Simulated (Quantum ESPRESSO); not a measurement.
# Angle-resolved view of monolayer Al2ZnS4, part 5 of 9

How far below the vacuum do the levels of monolayer Al2ZnS4 lie, and where along the normal do they sit?

Quantum ESPRESSO 7.5; DFT, PBEsol, plane waves, ultrasoft GBRV pseudopotentials, scalar-relativistic.

So far. Step 2 (The crystal that the slab is cut from): At this level the gap is 0.37 eV on the k-mesh of the self-consistent run, which can miss the band edges.

## 6. Projected DOS and spectra (continued)

Maxima picked by a test of local sharpness, so broad peaks and shoulders can be missing; peaks within 0.45 eV of a curve's cut are left out. Valence peaks, by row:

| photon energy (eV) | binding energy (eV) | height (% of the maximum within 13 eV) | main shell | its share (%) |
| --- | --- | --- | --- | --- |
| 21.2 | 7.747 | 44.51 | S 3p | 93.6 |
| 21.2 | 6.197 | 93.19 | S 3p | 81.31 |
| 21.2 | 5.447 | 97.21 | S 3p | 94.47 |
| 21.2 | 4.848 | 100 | S 3p | 98.31 |
| 21.2 | 2.897 | 77.94 | S 3p | 98.77 |
| 21.2 | 0.8975 | 45.97 | S 3p | 97.97 |
| 100 | 15.1 | 20.34 | S 3s | 88.38 |
| 100 | 11.9 | 4.308 | S 3s | 69.59 |
| 100 | 7.747 | 17.52 | S 3p | 66.02 |
| 100 | 6.147 | 100 | Zn 3d | 75.05 |
| 100 | 2.897 | 19.51 | S 3p | 88.03 |
| 100 | 0.8975 | 9.376 | S 3p | 75.1 |
| 150 | 15.1 | 12.75 | S 3s | 89.06 |
| 150 | 13.65 | 7.675 | S 3s | 88.57 |
| 150 | 7.697 | 12.52 | S 3p | 61.37 |
| 150 | 6.147 | 100 | Zn 3d | 83.67 |
| 150 | 2.897 | 14.8 | S 3p | 84.81 |
| 150 | 0.8975 | 8.235 | S 3p | 71.42 |
| 1487 | 15.05 | 32.96 | S 3s | 95.24 |
| 1487 | 13.6 | 28.92 | S 3s | 96.29 |
| 1487 | 11.9 | 18.01 | S 3s | 88.14 |
| 1487 | 7.697 | 13.9 | S 3p | 35.98 |
| 1487 | 6.147 | 100 | Zn 3d | 86.73 |
| 1487 | 2.897 | 14.05 | S 3p | 75.04 |
| 1487 | 0.8975 | 11.63 | S 3p | 64.54 |
| 9252 | 15 | 150.7 | S 3s | 96.95 |
| 9252 | 13.6 | 147.8 | S 3s | 97.56 |
| 9252 | 11.9 | 100 | S 3s | 92.85 |
| 9252 | 7.747 | 31.59 | Al 3s | 45.05 |
| 9252 | 6.147 | 53.09 | Zn 3d | 48.33 |
| 9252 | 4.798 | 31.77 | Zn 4s | 39.03 |
| 9252 | 0.9475 | 18.21 | S 3s | 41.49 |

The intensity has structure finer than the step of the table below, so its rows give means over 1 eV, whole bins alone (the curve runs from -17.9 to 1.38 eV). Peaks (eV: height): S K-beta -4.5: 100.0, -1.0: 61.5; S K-beta, E along x -4.6: 98.0; S K-beta, E along y -4.6: 98.0; S K-beta, E along z -4.3: 105, -0.9: 111; S L2,3 -14.9: 99.9, -11.9: 68.0.

Shapes are the site's partial DOS without matrix elements, which overweights lines from ligand s bands. The intensity by emission energy less the core level's binding energy, zero at the Fermi level; means over each step; 7 of 11 lines; values in % of the unpolarised maximum:

| emission energy less the core level's binding energy (eV) | S K-beta | S K-beta, E along x | S K-beta, E along y | S K-beta, E along z | S L2,3 | Al K-beta | Al K-beta, E along x |
| --- | --- | --- | --- | --- | --- | --- | --- |
| -17 | 0.673 | 0.624 | 0.624 | 0.771 | 8.35 | 8.14 | 9.24 |
| -16 | 1.10 | 0.941 | 0.941 | 1.43 | 42.6 | 30.1 | 35.4 |
| -15 | 1.53 | 1.33 | 1.33 | 1.95 | 94.1 | 63.9 | 71.9 |
| -14 | 1.63 | 1.46 | 1.46 | 1.97 | 95.8 | 58.0 | 53.3 |
| -13 | 1.74 | 1.60 | 1.60 | 2.02 | 62.8 | 27.5 | 23.8 |
| -12 | 2.14 | 2.05 | 2.05 | 2.30 | 60.9 | 7.82 | 7.33 |
| -11 | 2.96 | 3.03 | 3.03 | 2.81 | 20.6 | 4.54 | 4.44 |
| -10 | 5.72 | 6.12 | 6.12 | 4.90 | 3.71 | 5.16 | 5.25 |
| -9 | 17.8 | 19.6 | 19.6 | 14.4 | 3.24 | 13.2 | 14.1 |
| -8 | 37.7 | 38.8 | 38.8 | 35.4 | 7.30 | 29.4 | 28.6 |
| -7 | 55.5 | 58.7 | 58.7 | 48.9 | 6.55 | 62.3 | 60.8 |
| -6 | 81.8 | 85.5 | 85.5 | 74.5 | 9.44 | 98.1 | 99.5 |
| -5 | 96.1 | 95.6 | 95.6 | 97.1 | 8.53 | 92.4 | 92.7 |
| -4 | 97.6 | 95.4 | 95.4 | 102 | 7.11 | 60.4 | 54.2 |
| -3 | 87.1 | 92.3 | 92.3 | 76.6 | 4.25 | 28.8 | 28.1 |
| -2 | 54.0 | 55.4 | 55.4 | 51.2 | 2.34 | 9.89 | 10.5 |
| -1 | 57.0 | 36.9 | 36.9 | 97.2 | 4.18 | 7.30 | 8.29 |
| 0 | 25.0 | 17.1 | 17.1 | 40.5 | 1.53 | 7.02 | 7.33 |

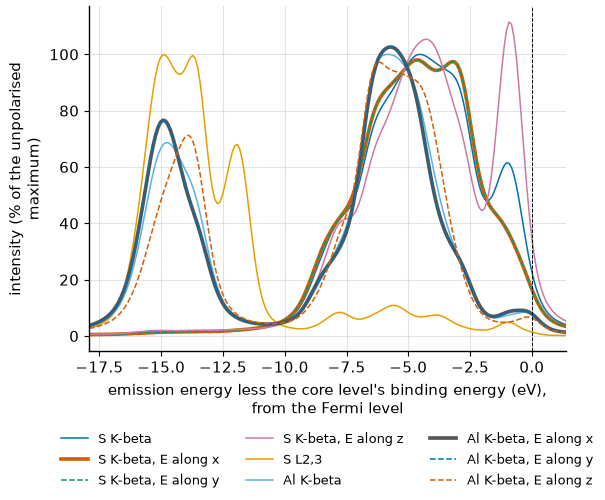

Intensity against emission energy less the core level's binding energy.

Sums over each group's atoms; left-over states aren't shared out by site. Site centres, by row:

| group | element | shell | occupied states | centre of occupied part (eV) | centre up to the window's top (eV) |
| --- | --- | --- | --- | --- | --- |
| layer 1 | S | 3s | 1.614 | -14.35 | -12.17 |
| layer 1 | S | 3p | 4.661 | -5.829 | -4.856 |
| layer 2 | Al | 3s | 0.8066 | -9.717 | -3.913 |
| layer 2 | Al | 3p | 1.622 | -8.782 | -2.87 |
| layer 3 | S | 3s | 1.615 | -13.45 | -11.75 |
| layer 3 | S | 3p | 4.666 | -5.037 | -4.449 |
| inner group | Al | 3s | 0.8034 | -8.436 | -3.341 |
| inner group | Al | 3p | 1.679 | -8.158 | -5.066 |
| inner group | S | 3s | 1.602 | -12.77 | -11.86 |
| inner group | S | 3p | 4.57 | -4.369 | -3.933 |
| other layers | Zn | 4s | 0.7567 | -6.075 | -5.806 |
| other layers | Zn | 4p | 1.291 | -6.01 | -5.67 |
| other layers | Zn | 3d | 9.95 | -6.008 | -6 |
| other layers | S | 3s | 1.528 | -11 | -10.95 |
| other layers | S | 3p | 4.537 | -2.249 | -2.156 |

The spectra weight each projected shell by its atomic cross section (Dirac–Hartree–Slater) and angular factor, for linear light with the analyser at 0° from the polarisation. Broadening, on top of any smearing of the DOS itself: a Gaussian of 0.45 eV and a Lorentzian of 0.1 eV plus 0.03 times the binding energy (full widths), Fermi edge at 20 K. Each atom is damped by exp[−depth/(λ cos θ)], θ = 30° from the normal, λ from the universal curve. Curves are cut 10 eV under the photon energy, above any shell that the free atom's threshold puts out of reach, or at the lower edge of the window: 11.2 eV at 21.2 eV, 17.9 eV at 100 eV, 17.9 eV at 150 eV, 17.9 eV at 1486.7 eV and 17.9 eV at 9251.7 eV. Dipole terms alone, which is rough above 3 keV; no background, satellites or final-state effects.

How the area divides among the shells (%):

| shell | 21.2 eV | 100 eV | 150 eV | 1486.7 eV | 9251.7 eV |
| --- | --- | --- | --- | --- | --- |
| S 3s | 0.0 | 17.1 | 14.1 | 38.1 | 77.8 |
| S 3p | 94.4 | 44.7 | 37.4 | 20.2 | 5.0 |
| Al 3s | 1.1 | 2.4 | 1.8 | 3.7 | 5.7 |
| Al 3p | 0.2 | 3.1 | 2.1 | 0.6 | 0.1 |
| Zn 4s | 0.0 | 0.2 | 0.2 | 1.5 | 6.6 |
| Zn 3d | 4.0 | 32.6 | 44.5 | 35.4 | 4.2 |

The DOS rests on a finite mesh, so a small value at the Fermi level is uncertain. At the Fermi level the DOS is 0.91 states/eV a cell, and on the broadened curves S 3p holds 40 % of the total there.

## 7. Bands by layer

The bands are solved at chosen points on the fixed potential, and their plane-wave coefficients give each state's share by layer.

bands.in

```
&control
  calculation = 'bands'
  prefix = 'pes'
  outdir = './tmp'
  pseudo_dir = './pp'
  verbosity = 'high'
  tefield = .true.
  dipfield = .true.
/
&system
  ibrav = 0
  nat = 7
  ntyp = 3
  ecutwfc = 40.0
  ecutrho = 200.0
  occupations = 'smearing'
  nbnd = 34
  smearing = 'fd'
  degauss = 0.00147
  edir = 3
  emaxpos = 0.98
  eopreg = 0.04
  eamp = 0.0
/
&electrons
  conv_thr = 4.2e-08
  mixing_beta = 0.3
  electron_maxstep = 120
  mixing_mode = 'local-TF'
  diago_full_acc = .true.
/
ATOMIC_SPECIES
S 32.0600 s_pbesol_v1.4.uspp.F.UPF
Al 26.9815 al_pbesol_v1.uspp.F.UPF
Zn 65.3800 zn_pbesol_v1.uspp.F.UPF
CELL_PARAMETERS angstrom
 3.684873630 0.000000000 0.000000000
 -1.842436820 3.191192690 0.000000000
 0.000000000 0.000000000 23.997146260
ATOMIC_POSITIONS crystal
S 0.000000280 -0.000000250 0.684788400
Al 0.666666960 0.333333090 0.646914420
S 0.666666860 0.333333140 0.555339270
Al 0.333333300 0.666666440 0.496899590
S -0.000000020 -0.000000180 0.451531330
Zn -0.000000390 0.000000580 0.344365590
S 0.666666330 0.333333840 0.318915390
K_POINTS crystal
48
 0.33333333 0.33333333 0.00000000 1
 0.31666667 0.31666667 0.00000000 1
 0.30000000 0.30000000 0.00000000 1
 0.28333333 0.28333333 0.00000000 1
 0.26666667 0.26666667 0.00000000 1
 0.25000000 0.25000000 0.00000000 1
 ! [... 40 more points ...]
 0.36666667 0.26666667 0.00000000 1
 0.35000000 0.30000000 0.00000000 1
```

The run is started by

```
$ OMP_NUM_THREADS=1 mpirun -n 4 pw.x -nk 4 -in bands.in > bands.out
```

The log of the run:

```text
[banner, memory and clock lines left out]
Program PWSCF v.7.5 starts

          URL

     Presently no symmetry can be used with electric field

     Atomic positions and unit cell read from directory:
     ./tmp/pes.save/

     G-vector sticks info

     bravais-lattice index     =            0
     lattice parameter (alat)  =       6.9634  a.u.
     unit-cell volume          =    1904.2845 (a.u.)^3
     number of atoms/cell      =            7
     number of atomic types    =            3
     number of electrons       =        50.00
     number of Kohn-Sham states=           34
     kinetic-energy cutoff     =      40.0000  Ry
     charge density cutoff     =     200.0000  Ry
     Exchange-correlation= SLA  PW   PSX  PSC
                           (   1   4  10   8   0   0   0)

     celldm(1)=   6.963402  celldm(2)=   0.000000  celldm(3)=   0.000000
     celldm(4)=   0.000000  celldm(5)=   0.000000  celldm(6)=   0.000000

     crystal axes: (cart. coord. in units of alat)
               a(1) = (   1.000000   0.000000   0.000000 )
               a(2) = (  -0.500000   0.866025   0.000000 )
               a(3) = (   0.000000   0.000000   6.512339 )

     reciprocal axes: (cart. coord. in units 2 pi/alat)
               b(1) = (  1.000000  0.577351 -0.000000 )
               b(2) = (  0.000000  1.154701  0.000000 )
               b(3) = (  0.000000 -0.000000  0.153555 )

     PseudoPot. # 1 for S  read from file:
     ./pp/s_pbesol_v1.4.uspp.F.UPF
     Pseudo is Ultrasoft + core correction, Zval =  6.0
     Generated by new atomic code, or converted to UPF format
     Using radial grid of  907 points,  6 beta functions with:
                l(1) =   0
                l(2) =   0
                l(3) =   1
                l(4) =   1
                l(5) =   2
                l(6) =   2
     Q(r) pseudized with  8 coefficients,  rinner =    1.300   1.300   1.300
                                                       1.300   1.300

     PseudoPot. # 2 for Al read from file:
     ./pp/al_pbesol_v1.uspp.F.UPF
     Pseudo is Ultrasoft + core correction, Zval =  3.0
     Generated by new atomic code, or converted to UPF format
     Using radial grid of  893 points,  3 beta functions with:
                l(1) =   0
                l(2) =   1
                l(3) =   2
     Q(r) pseudized with  8 coefficients,  rinner =    0.900   0.900   0.900
                                                       0.900   0.900

     PseudoPot. # 3 for Zn read from file:
     ./pp/zn_pbesol_v1.uspp.F.UPF
     Pseudo is Ultrasoft, Zval = 20.0
     Generated by new atomic code, or converted to UPF format
     Using radial grid of  943 points,  6 beta functions with:
                l(1) =   0
                l(2) =   0
                l(3) =   1
                l(4) =   1
                l(5) =   2
                l(6) =   2
     Q(r) pseudized with  8 coefficients,  rinner =    1.100   1.100   1.100
                                                       1.100   1.100

     atomic species   valence    mass     pseudopotential
     S                 6.00    32.06000     S ( 1.00)
     Al                3.00    26.98150     Al( 1.00)
     Zn               20.00    65.38000     Zn( 1.00)

     No symmetry found

                                    s                        frac. trans.

      isym =  1     identity

 cryst.   s( 1) = (     1          0          0      )
                  (     0          1          0      )
                  (     0          0          1      )

 cart.    s( 1) = (  1.0000000 -0.0000000  0.0000000 )
                  (  0.0000000  1.0000000  0.0000000 )
                  (  0.0000000  0.0000000  1.0000000 )

   Cartesian axes

     site n.     atom                  positions (alat units)
         1        S      tau(   1) = (   0.0000004  -0.0000002   4.4595742  )
         2        Al     tau(   2) = (   0.5000004   0.2886748   4.2129260  )
         3        S      tau(   3) = (   0.5000003   0.2886748   3.6165576  )
         4        Al     tau(   4) = (   0.0000001   0.5773498   3.2359786  )
         5        S      tau(   5) = (   0.0000001  -0.0000002   2.9405251  )
         6        Zn     tau(   6) = (  -0.0000007   0.0000005   2.2426255  )
         7        S      tau(   7) = (   0.4999994   0.2886754   2.0768851  )

   Crystallographic axes

     site n.     atom                  positions (cryst. coord.)
         1        S      tau(   1) = (  0.0000003 -0.0000002  0.6847884  )
         2        Al     tau(   2) = (  0.6666670  0.3333331  0.6469144  )
         3        S      tau(   3) = (  0.6666669  0.3333331  0.5553393  )
         4        Al     tau(   4) = (  0.3333333  0.6666664  0.4968996  )
         5        S      tau(   5) = ( -0.0000000 -0.0000002  0.4515313  )
         6        Zn     tau(   6) = ( -0.0000004  0.0000006  0.3443656  )
         7        S      tau(   7) = (  0.6666663  0.3333338  0.3189154  )

     number of k points=    48  Fermi-Dirac smearing, width (Ry)=  0.0015
                       cart. coord. in units 2pi/alat
        k(    1) = (   0.3333333   0.5773505   0.0000000), wk =   0.0416667
        k(    2) = (   0.3166667   0.5484830   0.0000000), wk =   0.0416667
        k(    3) = (   0.3000000   0.5196155   0.0000000), wk =   0.0416667
        k(    4) = (   0.2833333   0.4907480   0.0000000), wk =   0.0416667
        k(    5) = (   0.2666667   0.4618804   0.0000000), wk =   0.0416667
        k(    6) = (   0.2500000   0.4330129   0.0000000), wk =   0.0416667
        k(    7) = (   0.2333333   0.4041454   0.0000000), wk =   0.0416667
        k(    8) = (   0.2166667   0.3752779   0.0000000), wk =   0.0416667
        k(    9) = (   0.2000000   0.3464103   0.0000000), wk =   0.0416667
        k(   10) = (   0.1833333   0.3175428   0.0000000), wk =   0.0416667
        k(   11) = (   0.1666667   0.2886753   0.0000000), wk =   0.0416667
        k(   12) = (   0.1500000   0.2598077   0.0000000), wk =   0.0416667
        k(   13) = (   0.1333333   0.2309402   0.0000000), wk =   0.0416667
        k(   14) = (   0.1166667   0.2020727   0.0000000), wk =   0.0416667
        k(   15) = (   0.1000000   0.1732052   0.0000000), wk =   0.0416667
        k(   16) = (   0.0833333   0.1443376   0.0000000), wk =   0.0416667
[...]
cryst. coord.
[...]
k(   41) = (   0.4666667   0.0666667   0.0000000), wk =   0.0416667
        k(   42) = (   0.4500000   0.1000000   0.0000000), wk =   0.0416667
        k(   43) = (   0.4333333   0.1333333   0.0000000), wk =   0.0416667
        k(   44) = (   0.4166667   0.1666667   0.0000000), wk =   0.0416667
        k(   45) = (   0.4000000   0.2000000   0.0000000), wk =   0.0416667
        k(   46) = (   0.3833333   0.2333333   0.0000000), wk =   0.0416667
        k(   47) = (   0.3666667   0.2666667   0.0000000), wk =   0.0416667
        k(   48) = (   0.3500000   0.3000000   0.0000000), wk =   0.0416667

     Dense  grid:    91057 G-vectors     FFT dimensions: (  32,  32, 216)

     Smooth grid:    64893 G-vectors     FFT dimensions: (  30,  30, 192)

     Dynamical RAM for                 wfc:       4.22 MB

     Dynamical RAM for     wfc (w. buffer):       4.22 MB

     Dynamical RAM for           str. fact:       4.17 MB

     Dynamical RAM for           local pot:       0.00 MB

     Dynamical RAM for          nlocal pot:      13.41 MB

     Dynamical RAM for                qrad:       3.41 MB

     Dynamical RAM for          rho,v,vnew:       9.23 MB

     Dynamical RAM for           G-vectors:       5.71 MB

     Dynamical RAM for          h,s,v(r/c):       0.21 MB

     Dynamical RAM for          <psi|beta>:       0.06 MB

     Dynamical RAM for                 psi:       8.44 MB

     Dynamical RAM for                hpsi:       8.44 MB

     Dynamical RAM for                spsi:       8.44 MB

     Dynamical RAM for      wfcinit/wfcrot:       8.47 MB

     Dynamical RAM for           addusdens:      67.04 MB

     The potential is recalculated from file :
     ./tmp/pes.save/charge-density

     negative rho (up, down):  4.303E-04 0.000E+00

     Adding external electric field

     Computed dipole along edir(3) :
        Elec. dipole         -0.7861 Ry au,         -1.9981 Debye
        Ion. dipole          -0.7834 Ry au,         -1.9912 Debye
        Dipole                0.4118 Ry au,          1.0466 Debye
        Dipole field          0.0027 Ry au,

        Potential amp.       -0.2366 Ry
        Total length         43.5341 bohr

     Starting wfcs are   37 randomized atomic wfcs

     Band Structure Calculation
     Davidson diagonalization with overlap

     Computing kpt #:     1  of    12 on this pool

     Computing kpt #:     2  of    12 on this pool

     Computing kpt #:     3  of    12 on this pool

     Computing kpt #:     4  of    12 on this pool

     Computing kpt #:     5  of    12 on this pool

     Computing kpt #:     6  of    12 on this pool

     Computing kpt #:     7  of    12 on this pool

     Computing kpt #:     8  of    12 on this pool

     Computing kpt #:     9  of    12 on this pool

     Computing kpt #:    10  of    12 on this pool

     Computing kpt #:    11  of    12 on this pool

     Computing kpt #:    12  of    12 on this pool

     ethr =  8.40E-11,  avg # of iterations = 68.2

     End of band structure calculation

          k = 0.3333 0.5774 0.0000 (  8163 PWs)   bands (ev):

  -123.7442 -78.0934 -78.0577 -78.0576 -13.9017 -13.2135 -12.4814 -10.6789
    -7.4793  -6.7906  -6.1755  -5.5919  -5.3993  -5.3538  -5.1260  -5.0887
    -5.0195  -4.5615  -3.9944  -3.9903  -3.3490  -3.0565  -2.1945  -1.6170
     0.2933   1.7456   3.1536   4.1323   4.2757   5.0936   5.6162   5.9051
     6.3456   6.5500

          k = 0.3167 0.5485 0.0000 (  8151 PWs)   bands (ev):

  -123.7442 -78.0934 -78.0577 -78.0576 -13.9086 -13.2202 -12.4831 -10.6832
    -7.4866  -6.7853  -6.1433  -5.5884  -5.3980  -5.3531  -5.1299  -5.0969
    -5.0116  -4.5732  -3.9903  -3.9614  -3.3701  -3.0295  -2.1616  -1.6214
     0.2904   1.7548   3.1435   4.0948   4.2663   5.0186   5.6306   5.8850
     6.2915   6.5712

          k = 0.3000 0.5196 0.0000 (  8155 PWs)   bands (ev):

  -123.7442 -78.0934 -78.0577 -78.0576 -13.9306 -13.2419 -12.4878 -10.6967
    -7.4980  -6.7635  -6.0551  -5.5877  -5.3905  -5.3522  -5.1401  -5.1142
    -4.9933  -4.6030  -3.9564  -3.9050  -3.4054  -2.9641  -2.0718  -1.6343
     0.2816   1.7848   3.1172   4.0035   4.2369   4.9000   5.5795   5.8290
     6.1966   6.6223

          k = 0.2833 0.4907 0.0000 (  8169 PWs)   bands (ev):

  -123.7442 -78.0934 -78.0577 -78.0576 -13.9693 -13.2804 -12.4950 -10.7207
    -7.4983  -6.7181  -5.9252  -5.5945  -5.3791  -5.3524  -5.1608  -5.1242
    -4.9748  -4.6321  -3.9192  -3.8259  -3.4057  -2.8824  -1.9412  -1.6513
     0.2667   1.8363   3.0829   3.8757   4.1847   4.8045   5.4795   5.7298
     6.1317   6.6513

          k = 0.2667 0.4619 0.0000 (  8155 PWs)   bands (ev):

[...]
6.1182   6.4289

          k = 0.2500 0.4330 0.0000 (  8169 PWs)   bands (ev):

[...]
6.1013   6.1810

          k = 0.2333 0.4041 0.0000 (  8175 PWs)   bands (ev):

[...]
5.8375   6.1780

          k = 0.2167 0.3753 0.0000 (  8179 PWs)   bands (ev):

[...]
5.5588   6.1195

          k = 0.2000 0.3464 0.0000 (  8175 PWs)   bands (ev):

[...]
5.3560   5.9817

          k = 0.1833 0.3175 0.0000 (  8173 PWs)   bands (ev):

[...]
5.3497   5.8305

          k = 0.1667 0.2887 0.0000 (  8147 PWs)   bands (ev):

[...]
5.3748   5.6794

          k = 0.1500 0.2598 0.0000 (  8135 PWs)   bands (ev):

[...]
5.4470   5.5234

          k = 0.1333 0.2309 0.0000 (  8105 PWs)   bands (ev):

[...]
5.3635   5.5071

          k = 0.1167 0.2021 0.0000 (  8099 PWs)   bands (ev):

[...]
k = 0.1000 0.1732 0.0000 (  8091 PWs)   bands (ev):

[...]
k = 0.0833 0.1443 0.0000 (  8083 PWs)   bands (ev):

[...]
k = 0.4667 0.3464 0.0000 (  8143 PWs)   bands (ev):

[...]
5.7881   6.6178

          k = 0.4500 0.3753 0.0000 (  8147 PWs)   bands (ev):

[...]
5.9353   6.6127

          k = 0.4333 0.4041 0.0000 (  8153 PWs)   bands (ev):

[...]
6.0381   6.4749

          k = 0.4167 0.4330 0.0000 (  8159 PWs)   bands (ev):

[...]
6.1357   6.3720

          k = 0.4000 0.4619 0.0000 (  8163 PWs)   bands (ev):

[...]
6.2184   6.3767

          k = 0.3833 0.4907 0.0000 (  8159 PWs)   bands (ev):

[...]
6.0763   6.5523

          k = 0.3667 0.5196 0.0000 (  8151 PWs)   bands (ev):

  -123.7442 -78.0934 -78.0577 -78.0576 -13.9234 -13.2340 -12.4889 -10.6925
    -7.5244  -6.7896  -6.0401  -5.5648  -5.3900  -5.3458  -5.1688  -5.0776
    -5.0046  -4.6012  -4.0075  -3.8704  -3.4211  -2.9711  -2.0591  -1.6265
     0.2822   1.7648   3.1065   3.8702   4.1833   4.8514   5.8049   5.8801
     6.0718   6.6115

          k = 0.3500 0.5485 0.0000 (  8151 PWs)   bands (ev):

  -123.7442 -78.0934 -78.0577 -78.0576 -13.9076 -13.2192 -12.4832 -10.6826
    -7.4902  -6.7887  -6.1412  -5.5844  -5.3985  -5.3524  -5.1362  -5.0888
    -5.0142  -4.5727  -4.0007  -3.9537  -3.3713  -3.0310  -2.1595  -1.6206
     0.2905   1.7523   3.1423   4.0784   4.2578   4.9948   5.6945   5.8773
     6.2671   6.5730

     XML data file, pseudopotentials, collected wavefunctions

                                        0.00s GPU  (     838 calls)
```

Elapsed: 55 s, on 4 MPI ranks of Intel Xeon Platinum 8488C (Sapphire Rapids), shared host; 3.6 min of CPU time.

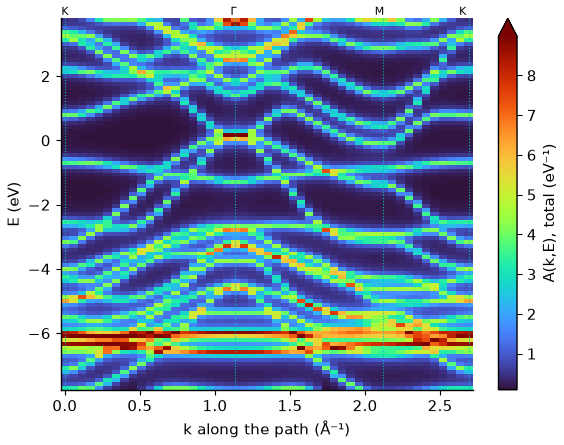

A(k,E), total over k along the path and E. Zero: Fermi level.

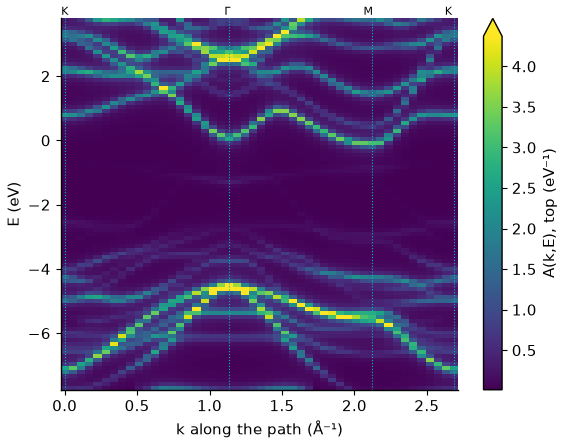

A(k,E), top over k along the path and E. Zero: Fermi level.

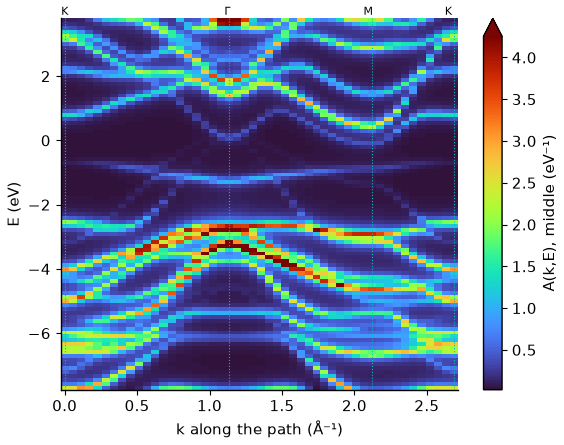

A(k,E), middle over k along the path and E. Zero: Fermi level.

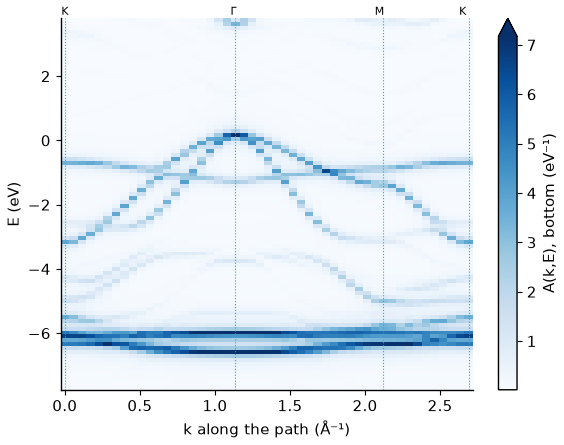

A(k,E), bottom over k along the path and E. Zero: Fermi level.

(Part 5 of 9 ends here.)

[Logs are printed without paths, hosts, clocks, repeated set-up lines and the standing remarks that a program may print on its own settings, such as how far it seeks lower states.]

[Hosts, paths, dates, database ids (printed as entryN), source tags and the programs' standing remarks are cut or masked in the printed files.]

[Maps of the electrostatic potential energy from the unnamed code leave out the sawtooth potential of an applied field or a dipole correction, so their vacuum need not be flat; work functions include it.]
